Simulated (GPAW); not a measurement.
The Be K edge of atom 2 in BeS (F-43m), with 4 S at 2.10 Å (tetrahedral, site symmetry -43m), was computed in 4 ways: excited-electron core hole (neutral cell), full core hole (charged cell), half core hole and no core hole. Program and functional: GPAW, PBE, Gaussian full width 0.9 eV up to 4 eV, rising linearly to 3.5 eV at 25 eV; cells of 2 and 16 atoms (the run without a hole in the smaller).

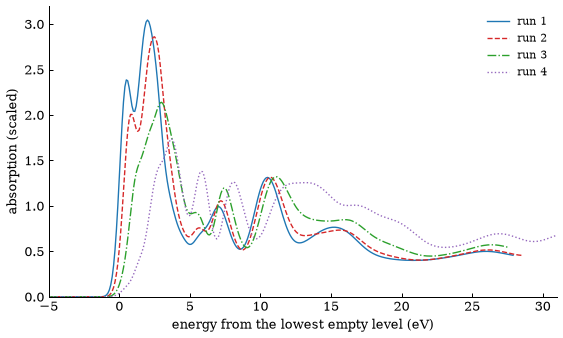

Each run is counted from its own lowest empty level or Fermi level and scaled to a mean of 1 over its first 20 eV.

The database entry behind the starting cell differs from later determinations by our own check (0.1 to 0.3 % short, probably kX units), so it need not match the best structure at ambient conditions.

Q: Which run is which?

Run 1: full core hole (charged cell) (area from −2 to 6 eV 10.2, main maxima 0.5 eV (2.39), 2.0 eV (3.04), 7.0 eV (0.99) and 10.5 eV (1.31)). Run 2: excited-electron core hole (neutral cell) (area from −2 to 6 eV 9.6, main maxima 0.8 eV (2.01), 2.5 eV (2.86), 7.2 eV (1.06) and 10.7 eV (1.32)). Run 3: half core hole (area from −2 to 6 eV 8.0, main maxima 3.0 eV (2.14), 7.4 eV (1.20) and 11.1 eV (1.32)). Run 4: no core hole (area from −2 to 6 eV 5.8, main maxima 3.7 eV (1.74), 5.8 eV (1.38), 8.1 eV (1.26) and 13.2 eV (1.26)). With each curve scaled to its own mean, the area from −2 to 6 eV with the hole is 10.2 against 5.8, and the centre of weight from −1 to 20 eV moves by -3.1 eV: the hole pulls the absorber's empty states down.

Wall times in the study that this comes from, which may hold more runs than are used here (GPAW, PBE, BeS, cutoff 430 eV), all on 4 MPI ranks of Arm Neoverse V2, shared host:

| run | atoms | k-mesh | spectrum's k-mesh | empty bands | core hole | wall time |
| --- | --- | --- | --- | --- | --- | --- |
| SCF | 2 | 9×9×9 | – | – | – | 3 s |
| core-level spectrum | 2 | 9×9×9 | 8×8×8 | 20 | – | 6.9 s |
| core-level spectrum | 16 | 3×3×3 | 4×4×4 | 138 | FCH | 56 s |
| core-level spectrum | 16 | 3×3×3 | 4×4×4 | 138 | XCH | 56 s |
| core-level spectrum | 16 | 3×3×3 | 4×4×4 | 138 | HCH | 57 s |

[Hosts, paths, dates, database ids (printed as entryN), source tags and the programs' standing remarks are cut or masked in the printed files.]

[Lists of maxima count a maximum above −3 eV only where it reaches 4 % of the highest in the window and stands out from its surroundings by 2 % of it (1.5 % where it reaches 55 %); shoulders and weaker maxima are passed over, and of the rest the first, up to two pre-edge ones and the few strongest are named.]
